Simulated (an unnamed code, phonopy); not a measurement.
# Ag (Silver): B_T against temperature, fitted and tested on a withheld row

System: Ag (Silver), 1 Ag in the cell, space group Fm-3m. Cell as run: a = 2.830, b = 2.830, c = 2.830 Å, angles 60.0, 60.0, 60.0°, 1 atoms. From the study “Ag (Silver, Fm-3m): phonons against volume”.

Method: DFT LDA, scalar-relativistic, plane waves, PAW; PAW set soft_1 (unnamed code). Settings shared by all rows: cutoff 420 eV.

Phonopy-qha, vinet fit of F(V) at each temperature; no electronic free energy.

The table, with one value held back:

```csv
temperature (K),B_T (GPa)
100,134.68
150,132.73
200,130.69
250,128.61
300,126.50
350,124.35
400,122.17
450,119.96
500,117.72
550,?
600,113.15
650,110.82
700,108.46
```

Fit the rows given and predict the B_T at temperature = 550 K.

**Law.** Once most modes are excited, both the growth of the volume and the vibrations' own part of the curvature go almost in proportion to T, so B_T is close to a straight line. Only rows from 300 K up are used. In symbols, B_T = c0 + c1 τ, τ = T/100 K, with B_T in GPa.

**Fit.** Least squares on 8 rows: the means are 4.9375 for τ and 117.891 for the value; the sums about the means are Sxx = 14.7188 and Sxy = -66.4294. So c1 = Sxy/Sxx = -4.5132 and c0 = 117.891 − c1 × 4.9375 = 140.175.

```csv
temperature (K),τ,computed,fit,computed − fit
300,3,126.50,126.635,-0.135
350,3.5,124.35,124.379,-0.029
400,4,122.17,122.122,0.048
450,4.5,119.96,119.866,0.094
500,5,117.72,117.609,0.111
600,6,113.15,113.096,0.054
650,6.5,110.82,110.839,-0.019
700,7,108.46,108.583,-0.123
```

The modulus falls by 4.51 GPa for each 100 K, 3.6 % of its value at 300 K.

**Prediction.** At temperature = 550 K, τ = 5.5, so the law predicts 115.352 GPa. The computed value is 115.45 GPa, 0.098 above the prediction (0.1 % of it). The row lies between fitted rows, so this is an interpolation. The miss is about equal to the rms residual of the fit, 0.087.

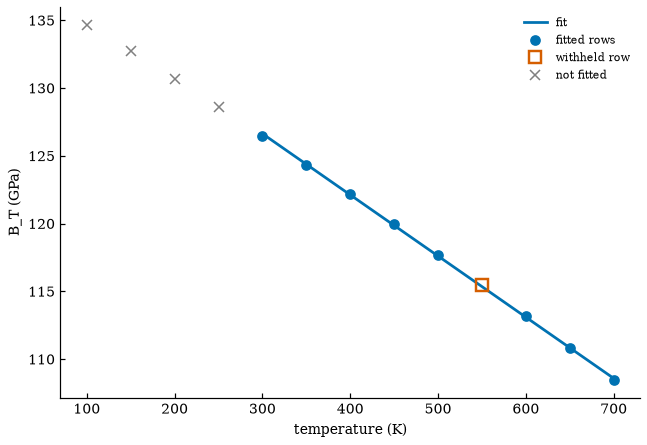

The rows, the fitted law and the withheld row.

Measured cost of this study's runs, whether or not they are used above (unnamed code, LDA, Ag, 1 atom, cutoff 420 eV), all on 8 threads of Arm Neoverse V1, shared host:

| run | k-mesh | q-mesh | runs | wall time |
| --- | --- | --- | --- | --- |
| SCF | 8×8×8 | – | 1 | 0.8 s |
| cell relaxation | 18×18×18 | – | 1 | 2.4 s |
| cell relaxation | 20×20×20 | – | 1 | 2.2 s |
| DFPT phonons | 20×20×20 | 4×4×4 | 6 | 87 to 94 s each |
| SCF | 20×20×20 | – | 5 | 0.66 to 1.2 s each |

[Logs are printed without paths, hosts, clocks, repeated set-up lines and the standing remarks that a program may print on its own settings, such as how far it seeks lower states.]

[Hosts, paths, dates, database ids (printed as entryN), source tags and the programs' standing remarks are cut or masked in the printed files.]

[A step with changed settings may run another functional than the one named; its input shows which.]

[Pressures of single members of a volume series are the stress at the run's cutoff; with an incomplete basis they can lie off −dE/dV of the same runs, and they are not shown converged.]
